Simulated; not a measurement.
# BeMgH₂ (triplet): PBE, BLYP, r2SCAN, B97M-V, PBE0, B3LYP over vertical spin and charge gaps, def2-QZVPP

How well do these functionals follow the top wave-function level for BeMgH₂ (triplet) over vertical spin and charge gaps?

Computed with an electronic-structure code, Gaussian basis. Level: def2-QZVPP, all electrons in the functionals.

The runs, in order: PBE, BLYP, r2SCAN, B97M-V, PBE0, B3LYP, at charge 0, triplet; charge 0, singlet; charge 0, quintet; charge 1, doublet; charge 1, quartet.

2 further runs of the same task are left out: 2 set aside as unsound or not needed.

**1. The system**

The geometry is a PBE0/def2-TZVP stationary point (not a proven minimum).

4 atoms, charge 0, spin multiplicity 3.

Atoms are counted from 1 here; the program's logs count them from 0.

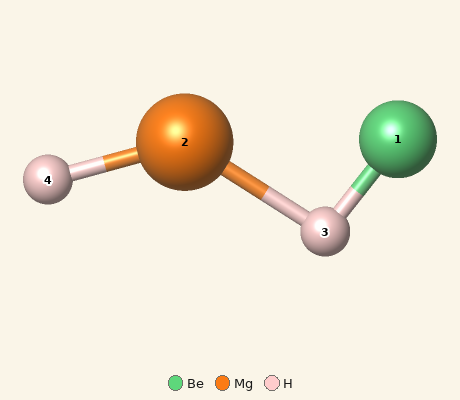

The geometry (beryllium green, magnesium orange, hydrogen pink); atoms are numbered from 1 in the order of the file.

No dispersion term is added; B97M-V holds VV10 nonlocal correlation. B3LYP takes the VWN-RPA correlation.

The geometry shown and the zero of energy belong to the point charge 0, triplet. The yardstick, UCCSD(T), and other wave-function levels (R restricted, U unrestricted, valence and pair active spaces) come from earlier runs.

**2. PBE, charge 0, triplet**

Input file in.yaml:

```yaml
crystal:
  periodic: [false, false, false]
  atoms:
    - {symbol: Be, position_ang: [0.000000, -0.064014, 1.914191]}
    - {symbol: Mg, position_ang: [0.000000, -0.036767, -0.656886]}
    - {symbol: H, position_ang: [0.000000, 1.049072, 1.031751]}
    - {symbol: H, position_ang: [0.000000, 0.409865, -2.307047]}
basis:
  gaussian: {orbitals: "def2-QZVPP.json"}
magnetization: {spin_polarized: true, initial_magnetization: 2}
hamiltonian: {xc: {name: PBE}}
output: {orbitals: {seedname: orbitals}}
```

On the command line:

```
$ dft run in.yaml --threads 1 --pin off --events-out ev --progress --plain --max-ram 2393MiB
```

Standard output, shortened:

```text
Functional definition: PBE
  name "PBE"
  cite "Perdew, Burke & Ernzerhof, Phys. Rev. Lett. 77, 3865 (1996) doi:10.1103/PhysRevLett.77.3865"
  parent pbe
[...]
668 factors; their error is unknown
[...]
mean field -5870.79246723 eV, -215.7476438045 hartree, gradient 3.6e-5 eV, S^2 2.001315; 5 other end points of the search recorded, 0 dependent functions left out
reference -5870.79252068 eV, -215.7476457688 hartree; 10, 8 occupied and 149, 151 virtual orbitals, 668 factors
Total energy: -5870.79252068 eV, -215.7476457688 hartree
```

Run time: 7 s. Hardware: 1 thread of Arm Neoverse V2, shared host; peak memory 0.25 GiB.

From the report: ⟨S²⟩ of the determinant 2.001 (pure triplet: 2.00).

**3. PBE, charge 0, singlet**

in.yaml, as its differences from that of step 2:

```diff
@@ -9,3 +9,3 @@
   gaussian: {orbitals: "def2-QZVPP.json"}
-magnetization: {spin_polarized: true, initial_magnetization: 2}
+magnetization: {spin_polarized: true, initial_magnetization: 0}
 hamiltonian: {xc: {name: PBE}}
```

Same command.

Standard output, shortened:

```text
Functional definition: PBE
  name "PBE"
  cite "Perdew, Burke & Ernzerhof, Phys. Rev. Lett. 77, 3865 (1996) doi:10.1103/PhysRevLett.77.3865"
  parent pbe
[...]
668 factors; their error is unknown
[...]
mean field -5870.87412754 eV, -215.7506447657 hartree, gradient 2.8e-5 eV, S^2 0.704351; 9 other end points of the search recorded, 0 dependent functions left out
reference -5870.87417835 eV, -215.7506466331 hartree; 9, 9 occupied and 150, 150 virtual orbitals, 668 factors
Total energy: -5870.87417835 eV, -215.7506466331 hartree
```

It took 22 s on 1 thread of Arm Neoverse V2, shared host; peak memory 0.3 GiB.

From the report: ⟨S²⟩ of the determinant 0.704 (pure singlet: 0.00). The determinant is far from a pure spin state, so its energy mixes those of several spin states (harmless only where they are near-degenerate, as at dissociation).

From charge 0, triplet: -7.9 kJ/mol.

**4. PBE, charge 0, quintet**

in.yaml, as its differences from that of step 3:

```diff
@@ -9,3 +9,3 @@
   gaussian: {orbitals: "def2-QZVPP.json"}
-magnetization: {spin_polarized: true, initial_magnetization: 0}
+magnetization: {spin_polarized: true, initial_magnetization: 4}
 hamiltonian: {xc: {name: PBE}}
```

The command is unchanged.

Standard output, shortened:

```text
Functional definition: PBE
  name "PBE"
  cite "Perdew, Burke & Ernzerhof, Phys. Rev. Lett. 77, 3865 (1996) doi:10.1103/PhysRevLett.77.3865"
  parent pbe
[...]
668 factors; their error is unknown
[...]
mean field -5866.44602989 eV, -215.5879151784 hartree, gradient 1.1e-5 eV, S^2 6.001517; 8 other end points of the search recorded, 0 dependent functions left out
reference -5866.44608461 eV, -215.5879171894 hartree; 11, 7 occupied and 148, 152 virtual orbitals, 668 factors
Total energy: -5866.44608461 eV, -215.5879171894 hartree
```

It took 11 s on 1 thread of Arm Neoverse V2, shared host; peak memory 0.27 GiB.

From the report: ⟨S²⟩ of the determinant 6.002 (pure quintet: 6.00).

From charge 0, triplet: +419.4 kJ/mol.

**5. PBE, charge 1, doublet**

in.yaml, as its differences from that of step 4:

```diff
@@ -9,3 +9,4 @@
   gaussian: {orbitals: "def2-QZVPP.json"}
-magnetization: {spin_polarized: true, initial_magnetization: 4}
+total_charge: 1
+magnetization: {spin_polarized: true, initial_magnetization: 1}
 hamiltonian: {xc: {name: PBE}}
```

The command is unchanged.

Standard output, shortened:

```text
Functional definition: PBE
  name "PBE"
  cite "Perdew, Burke & Ernzerhof, Phys. Rev. Lett. 77, 3865 (1996) doi:10.1103/PhysRevLett.77.3865"
  parent pbe
[...]
668 factors; their error is unknown
[...]
mean field -5864.05762105 eV, -215.5001427727 hartree, gradient 8.1e-5 eV, S^2 0.752863; 0 other end points of the search recorded, 0 dependent functions left out
reference -5864.05767227 eV, -215.5001446548 hartree; 9, 8 occupied and 150, 151 virtual orbitals, 668 factors
Total energy: -5864.05767227 eV, -215.5001446548 hartree
```

It took 3 s on 1 thread of Arm Neoverse V2, shared host.

From the report: ⟨S²⟩ of the determinant 0.753 (pure doublet: 0.75).

From charge 0, triplet: +649.8 kJ/mol.

**6. PBE, charge 1, quartet**

in.yaml, as its differences from that of step 5:

```diff
@@ -10,3 +10,3 @@
 total_charge: 1
-magnetization: {spin_polarized: true, initial_magnetization: 1}
+magnetization: {spin_polarized: true, initial_magnetization: 3}
 hamiltonian: {xc: {name: PBE}}
```

Launched as before.

Standard output, shortened:

```text
Functional definition: PBE
  name "PBE"
  cite "Perdew, Burke & Ernzerhof, Phys. Rev. Lett. 77, 3865 (1996) doi:10.1103/PhysRevLett.77.3865"
  parent pbe
[...]
668 factors; their error is unknown
[...]
mean field -5860.85870897 eV, -215.3825849218 hartree, gradient 5.9e-5 eV, S^2 3.751282; 3 other end points of the search recorded, 0 dependent functions left out
reference -5860.85876481 eV, -215.3825869739 hartree; 10, 7 occupied and 149, 152 virtual orbitals, 668 factors
Total energy: -5860.85876481 eV, -215.3825869739 hartree
```

It took 6.5 s on 1 thread of Arm Neoverse V2, shared host.

From the report: ⟨S²⟩ of the determinant 3.751 (pure quartet: 3.75).

From charge 0, triplet: +958.5 kJ/mol.

**7. BLYP, charge 0, triplet**

in.yaml, as its differences from that of step 6:

```diff
@@ -9,5 +9,3 @@
   gaussian: {orbitals: "def2-QZVPP.json"}
-total_charge: 1
-magnetization: {spin_polarized: true, initial_magnetization: 3}
-hamiltonian: {xc: {name: PBE}}
-output: {orbitals: {seedname: orbitals}}
+magnetization: {spin_polarized: true, initial_magnetization: 2}
+hamiltonian: {xc: {name: BLYP}}
```

Same command.

Standard output, shortened:

```text
Functional definition: BLYP
  name "BLYP"
  cite "Becke, Phys. Rev. A 38, 3098 (1988) doi:10.1103/PhysRevA.38.3098"
  cite "Lee, Yang & Parr, Phys. Rev. B 37, 785 (1988) doi:10.1103/PhysRevB.37.785"
[...]
668 factors; their error is unknown
[...]
mean field -5875.05387144 eV, -215.9042475208 hartree, gradient 7.5e-6 eV, S^2 2.001571; 3 other end points of the search recorded, 0 dependent functions left out
reference -5875.05418229 eV, -215.9042589443 hartree; 10, 8 occupied and 149, 151 virtual orbitals, 668 factors
Total energy: -5875.05418229 eV, -215.9042589443 hartree
```

Wall time 7.5 s (1 thread of Arm Neoverse V2, shared host).

From the report: ⟨S²⟩ of the determinant 2.002 (pure triplet: 2.00).

**8. BLYP, charge 0, singlet**

in.yaml, as its differences from that of step 7:

```diff
@@ -9,3 +9,3 @@
   gaussian: {orbitals: "def2-QZVPP.json"}
-magnetization: {spin_polarized: true, initial_magnetization: 2}
+magnetization: {spin_polarized: true, initial_magnetization: 0}
 hamiltonian: {xc: {name: BLYP}}
```

The command is unchanged.

Standard output, shortened:

```text
Functional definition: BLYP
  name "BLYP"
  cite "Becke, Phys. Rev. A 38, 3098 (1988) doi:10.1103/PhysRevA.38.3098"
  cite "Lee, Yang & Parr, Phys. Rev. B 37, 785 (1988) doi:10.1103/PhysRevB.37.785"
[...]
668 factors; their error is unknown
[...]
mean field -5875.22628284 eV, -215.9105835229 hartree, gradient 3.5e-5 eV, S^2 0.638967; 8 other end points of the search recorded, 0 dependent functions left out
reference -5875.22659161 eV, -215.9105948702 hartree; 9, 9 occupied and 150, 150 virtual orbitals, 668 factors
Total energy: -5875.22659161 eV, -215.9105948702 hartree
```

It took 24 s on 1 thread of Arm Neoverse V2, shared host; peak memory 0.3 GiB.

From the report: ⟨S²⟩ of the determinant 0.639 (pure singlet: 0.00). The determinant is far from a pure spin state, so its energy mixes those of several spin states (harmless only where they are near-degenerate, as at dissociation).

From charge 0, triplet: -16.6 kJ/mol.

**9. BLYP, charge 0, quintet**

in.yaml, as its differences from that of step 8:

```diff
@@ -9,3 +9,3 @@
   gaussian: {orbitals: "def2-QZVPP.json"}
-magnetization: {spin_polarized: true, initial_magnetization: 0}
+magnetization: {spin_polarized: true, initial_magnetization: 4}
 hamiltonian: {xc: {name: BLYP}}
```

The command is unchanged.

Standard output, shortened:

```text
Functional definition: BLYP
  name "BLYP"
  cite "Becke, Phys. Rev. A 38, 3098 (1988) doi:10.1103/PhysRevA.38.3098"
  cite "Lee, Yang & Parr, Phys. Rev. B 37, 785 (1988) doi:10.1103/PhysRevB.37.785"
[...]
668 factors; their error is unknown
[...]
mean field -5870.43236385 eV, -215.7344102496 hartree, gradient 6.5e-5 eV, S^2 6.002721; 8 other end points of the search recorded, 0 dependent functions left out
reference -5870.43266436 eV, -215.7344212931 hartree; 11, 7 occupied and 148, 152 virtual orbitals, 668 factors
Total energy: -5870.43266436 eV, -215.7344212931 hartree
```

Wall time 16 s (1 thread of Arm Neoverse V2, shared host); peak memory 0.27 GiB.

From the report: ⟨S²⟩ of the determinant 6.003 (pure quintet: 6.00).

From charge 0, triplet: +445.9 kJ/mol.

**10. BLYP, charge 1, doublet**

in.yaml, as its differences from that of step 9:

```diff
@@ -9,3 +9,4 @@
   gaussian: {orbitals: "def2-QZVPP.json"}
-magnetization: {spin_polarized: true, initial_magnetization: 4}
+total_charge: 1
+magnetization: {spin_polarized: true, initial_magnetization: 1}
 hamiltonian: {xc: {name: BLYP}}
```

The command is unchanged.

Standard output, shortened:

```text
Functional definition: BLYP
  name "BLYP"
  cite "Becke, Phys. Rev. A 38, 3098 (1988) doi:10.1103/PhysRevA.38.3098"
  cite "Lee, Yang & Parr, Phys. Rev. B 37, 785 (1988) doi:10.1103/PhysRevB.37.785"
[...]
668 factors; their error is unknown
[...]
mean field -5868.53167898 eV, -215.6645613688 hartree, gradient 5.4e-5 eV, S^2 0.751785; 0 other end points of the search recorded, 0 dependent functions left out
reference -5868.53200617 eV, -215.6645733928 hartree; 9, 8 occupied and 150, 151 virtual orbitals, 668 factors
Total energy: -5868.53200617 eV, -215.6645733928 hartree
```

It took 4.1 s on 1 thread of Arm Neoverse V2, shared host.

From the report: ⟨S²⟩ of the determinant 0.752 (pure doublet: 0.75).

From charge 0, triplet: +629.3 kJ/mol.

**11. BLYP, charge 1, quartet**

in.yaml, as its differences from that of step 10:

```diff
@@ -10,3 +10,3 @@
 total_charge: 1
-magnetization: {spin_polarized: true, initial_magnetization: 1}
+magnetization: {spin_polarized: true, initial_magnetization: 3}
 hamiltonian: {xc: {name: BLYP}}
```

Launched as before.

Standard output, shortened:

```text
Functional definition: BLYP
  name "BLYP"
  cite "Becke, Phys. Rev. A 38, 3098 (1988) doi:10.1103/PhysRevA.38.3098"
  cite "Lee, Yang & Parr, Phys. Rev. B 37, 785 (1988) doi:10.1103/PhysRevB.37.785"
[...]
668 factors; their error is unknown
[...]
mean field -5865.12200047 eV, -215.5392579947 hartree, gradient 6.6e-5 eV, S^2 3.752087; 7 other end points of the search recorded, 0 dependent functions left out
reference -5865.12232122 eV, -215.5392697821 hartree; 10, 7 occupied and 149, 152 virtual orbitals, 668 factors
Total energy: -5865.12232122 eV, -215.5392697821 hartree
```

Run time: 12 s. Hardware: 1 thread of Arm Neoverse V2, shared host; peak memory 0.26 GiB.

From the report: ⟨S²⟩ of the determinant 3.752 (pure quartet: 3.75).

From charge 0, triplet: +958.3 kJ/mol.

**12. r2SCAN, charge 0, triplet**

in.yaml, as its differences from that of step 11:

```diff
@@ -9,4 +9,3 @@
   gaussian: {orbitals: "def2-QZVPP.json"}
-total_charge: 1
-magnetization: {spin_polarized: true, initial_magnetization: 3}
-hamiltonian: {xc: {name: BLYP}}
+magnetization: {spin_polarized: true, initial_magnetization: 2}
+hamiltonian: {xc: {name: r2SCAN}}
```

The command is unchanged.

Standard output, shortened:

```text
Functional definition: r2SCAN
  name "r2SCAN"
  cite "Furness, Kaplan, Ning, Perdew & Sun, J. Phys. Chem. Lett. 11, 8208 (2020) doi:10.1021/acs.jpclett.0c02405"
  cite "Furness, Kaplan, Ning, Perdew & Sun, J. Phys. Chem. Lett. 11, 9248 (2020) doi:10.1021/acs.jpclett.0c03077"
  parent r2scan
[...]
668 factors; their error is unknown
[...]
mean field -5874.26333306 eV, -215.8751957711 hartree, gradient 3.6e-5 eV, S^2 2.002928; 4 other end points of the search recorded, 0 dependent functions left out
reference -5874.26335768 eV, -215.8751966761 hartree; 10, 8 occupied and 149, 151 virtual orbitals, 668 factors
Total energy: -5874.26335768 eV, -215.8751966761 hartree
```

Wall time 14 s (1 thread of Arm Neoverse V2, shared host); peak memory 0.28 GiB.

From the report: ⟨S²⟩ of the determinant 2.003 (pure triplet: 2.00).

**13. r2SCAN, charge 0, singlet**

in.yaml, as its differences from that of step 12:

```diff
@@ -9,3 +9,3 @@
   gaussian: {orbitals: "def2-QZVPP.json"}
-magnetization: {spin_polarized: true, initial_magnetization: 2}
+magnetization: {spin_polarized: true, initial_magnetization: 0}
 hamiltonian: {xc: {name: r2SCAN}}
```

The command is unchanged.

Standard output, shortened:

```text
Functional definition: r2SCAN
  name "r2SCAN"
  cite "Furness, Kaplan, Ning, Perdew & Sun, J. Phys. Chem. Lett. 11, 8208 (2020) doi:10.1021/acs.jpclett.0c02405"
  cite "Furness, Kaplan, Ning, Perdew & Sun, J. Phys. Chem. Lett. 11, 9248 (2020) doi:10.1021/acs.jpclett.0c03077"
  parent r2scan
[...]
668 factors; their error is unknown
[...]
mean field -5874.31446092 eV, -215.8770746854 hartree, gradient 2.2e-5 eV, S^2 0.783584; 7 other end points of the search recorded, 0 dependent functions left out
reference -5874.31448768 eV, -215.8770756688 hartree; 9, 9 occupied and 150, 150 virtual orbitals, 668 factors
Total energy: -5874.31448768 eV, -215.8770756688 hartree
```

Run time: 24 s. Hardware: 1 thread of Arm Neoverse V2, shared host; peak memory 0.29 GiB.

From the report: ⟨S²⟩ of the determinant 0.784 (pure singlet: 0.00). The determinant is far from a pure spin state, so its energy mixes those of several spin states (harmless only where they are near-degenerate, as at dissociation).

From charge 0, triplet: -4.9 kJ/mol.

**14. r2SCAN, charge 0, quintet**

in.yaml, as its differences from that of step 13:

```diff
@@ -9,3 +9,3 @@
   gaussian: {orbitals: "def2-QZVPP.json"}
-magnetization: {spin_polarized: true, initial_magnetization: 0}
+magnetization: {spin_polarized: true, initial_magnetization: 4}
 hamiltonian: {xc: {name: r2SCAN}}
```

Same command.

Standard output, shortened:

```text
Functional definition: r2SCAN
  name "r2SCAN"
  cite "Furness, Kaplan, Ning, Perdew & Sun, J. Phys. Chem. Lett. 11, 8208 (2020) doi:10.1021/acs.jpclett.0c02405"
  cite "Furness, Kaplan, Ning, Perdew & Sun, J. Phys. Chem. Lett. 11, 9248 (2020) doi:10.1021/acs.jpclett.0c03077"
  parent r2scan
[...]
668 factors; their error is unknown
[...]
mean field -5869.92768891 eV, -215.7158637874 hartree, gradient 5.0e-5 eV, S^2 6.002026; 4 other end points of the search recorded, 0 dependent functions left out
reference -5869.92771748 eV, -215.7158648375 hartree; 11, 7 occupied and 148, 152 virtual orbitals, 668 factors
Total energy: -5869.92771748 eV, -215.7158648375 hartree
```

Run time: 14 s. Hardware: 1 thread of Arm Neoverse V2, shared host; peak memory 0.33 GiB.

From the report: ⟨S²⟩ of the determinant 6.002 (pure quintet: 6.00).

From charge 0, triplet: +418.3 kJ/mol.

**15. r2SCAN, charge 1, doublet**

in.yaml, as its differences from that of step 14:

```diff
@@ -9,3 +9,4 @@
   gaussian: {orbitals: "def2-QZVPP.json"}
-magnetization: {spin_polarized: true, initial_magnetization: 4}
+total_charge: 1
+magnetization: {spin_polarized: true, initial_magnetization: 1}
 hamiltonian: {xc: {name: r2SCAN}}
```

Same command.

Standard output, shortened:

```text
Functional definition: r2SCAN
  name "r2SCAN"
  cite "Furness, Kaplan, Ning, Perdew & Sun, J. Phys. Chem. Lett. 11, 8208 (2020) doi:10.1021/acs.jpclett.0c02405"
  cite "Furness, Kaplan, Ning, Perdew & Sun, J. Phys. Chem. Lett. 11, 9248 (2020) doi:10.1021/acs.jpclett.0c03077"
  parent r2scan
[...]
668 factors; their error is unknown
[...]
mean field -5867.46259256 eV, -215.6252731677 hartree, gradient 3.4e-5 eV, S^2 0.754874; 0 other end points of the search recorded, 0 dependent functions left out
reference -5867.46261246 eV, -215.6252738989 hartree; 9, 8 occupied and 150, 151 virtual orbitals, 668 factors
Total energy: -5867.46261246 eV, -215.6252738989 hartree
```

Run time: 7 s. Hardware: 1 thread of Arm Neoverse V2, shared host; peak memory 0.26 GiB.

From the report: ⟨S²⟩ of the determinant 0.755 (pure doublet: 0.75).

From charge 0, triplet: +656.2 kJ/mol.

**16. r2SCAN, charge 1, quartet**

in.yaml, as its differences from that of step 15:

```diff
@@ -10,3 +10,3 @@
 total_charge: 1
-magnetization: {spin_polarized: true, initial_magnetization: 1}
+magnetization: {spin_polarized: true, initial_magnetization: 3}
 hamiltonian: {xc: {name: r2SCAN}}
```

The command is unchanged.

Standard output, shortened:

```text
Functional definition: r2SCAN
  name "r2SCAN"
  cite "Furness, Kaplan, Ning, Perdew & Sun, J. Phys. Chem. Lett. 11, 8208 (2020) doi:10.1021/acs.jpclett.0c02405"
  cite "Furness, Kaplan, Ning, Perdew & Sun, J. Phys. Chem. Lett. 11, 9248 (2020) doi:10.1021/acs.jpclett.0c03077"
  parent r2scan
[...]
668 factors; their error is unknown
[...]
mean field -5864.33218198 eV, -215.5102327007 hartree, gradient 1.2e-5 eV, S^2 3.752612; 5 other end points of the search recorded, 0 dependent functions left out
reference -5864.33220354 eV, -215.5102334931 hartree; 10, 7 occupied and 149, 152 virtual orbitals, 668 factors
Total energy: -5864.33220354 eV, -215.5102334931 hartree
```

Run time: 14 s. Hardware: 1 thread of Arm Neoverse V2, shared host; peak memory 0.28 GiB.

From the report: ⟨S²⟩ of the determinant 3.753 (pure quartet: 3.75).

From charge 0, triplet: +958.2 kJ/mol.

**17. B97M-V, charge 0, triplet**

in.yaml, as its differences from that of step 16:

```diff
@@ -9,4 +9,3 @@
   gaussian: {orbitals: "def2-QZVPP.json"}
-total_charge: 1
-magnetization: {spin_polarized: true, initial_magnetization: 3}
-hamiltonian: {xc: {name: r2SCAN}}
+magnetization: {spin_polarized: true, initial_magnetization: 2}
+hamiltonian: {xc: {name: B97M-V}}
```

Same command.

Standard output, shortened:

```text
Functional definition: B97M-V
  name "B97M-V"
  cite "Mardirossian & Head-Gordon, J. Chem. Phys. 142, 074111 (2015) doi:10.1063/1.4907719"
  cite "Becke, J. Chem. Phys. 107, 8554 (1997) doi:10.1063/1.475007"
  cite "Vydrov & Van Voorhis, J. Chem. Phys. 133, 244103 (2010) doi:10.1063/1.3521275"
  # Of w^i u^j: cxij and so on, Table III.
[...]
  gx(w, u) = cx00 + cx01*u + cx02*u^2 + (cx10 + cx11*u)*w
[...]
  gos(w, u) = cos00 + cos01*u + cos03*u^3 + cos10*w + cos32*w^3*u^2
[...]
      + integral(e_c_pw_mod_opposite_spin*gos(b97_w_opposite, b97_u_opposite)) + vv10(b, c)
668 factors; their error is unknown
[...]
mean field -5874.75330676 eV, -215.8932019725 hartree, gradient 7.0e-5 eV, S^2 2.002019; 5 other end points of the search recorded, 0 dependent functions left out
reference -5874.75338404 eV, -215.8932048126 hartree; 10, 8 occupied and 149, 151 virtual orbitals, 668 factors
Total energy: -5874.75338404 eV, -215.8932048126 hartree
```

Run time: 23 s. Hardware: 1 thread of Arm Neoverse V2, shared host; peak memory 0.35 GiB.

From the report: ⟨S²⟩ of the determinant 2.002 (pure triplet: 2.00).

**18. B97M-V, charge 0, singlet**

in.yaml, as its differences from that of step 17:

```diff
@@ -9,3 +9,3 @@
   gaussian: {orbitals: "def2-QZVPP.json"}
-magnetization: {spin_polarized: true, initial_magnetization: 2}
+magnetization: {spin_polarized: true, initial_magnetization: 0}
 hamiltonian: {xc: {name: B97M-V}}
```

Launched as before.

Standard output, shortened:

```text
Functional definition: B97M-V
  name "B97M-V"
  cite "Mardirossian & Head-Gordon, J. Chem. Phys. 142, 074111 (2015) doi:10.1063/1.4907719"
  cite "Becke, J. Chem. Phys. 107, 8554 (1997) doi:10.1063/1.475007"
  cite "Vydrov & Van Voorhis, J. Chem. Phys. 133, 244103 (2010) doi:10.1063/1.3521275"
  # Of w^i u^j: cxij and so on, Table III.
[...]
  gx(w, u) = cx00 + cx01*u + cx02*u^2 + (cx10 + cx11*u)*w
[...]
  gos(w, u) = cos00 + cos01*u + cos03*u^3 + cos10*w + cos32*w^3*u^2
[...]
      + integral(e_c_pw_mod_opposite_spin*gos(b97_w_opposite, b97_u_opposite)) + vv10(b, c)
668 factors; their error is unknown
[...]
mean field -5874.94845787 eV, -215.9003736435 hartree, gradient 1.5e-5 eV, S^2 0.347001; 7 other end points of the search recorded, 0 dependent functions left out
reference -5874.94853105 eV, -215.9003763328 hartree; 9, 9 occupied and 150, 150 virtual orbitals, 668 factors
Total energy: -5874.94853105 eV, -215.9003763328 hartree
```

Wall time 40 s (1 thread of Arm Neoverse V2, shared host); peak memory 0.39 GiB.

From the report: ⟨S²⟩ of the determinant 0.347 (pure singlet: 0.00).

From charge 0, triplet: -18.8 kJ/mol.

(Part 1 of 2 ends here.)
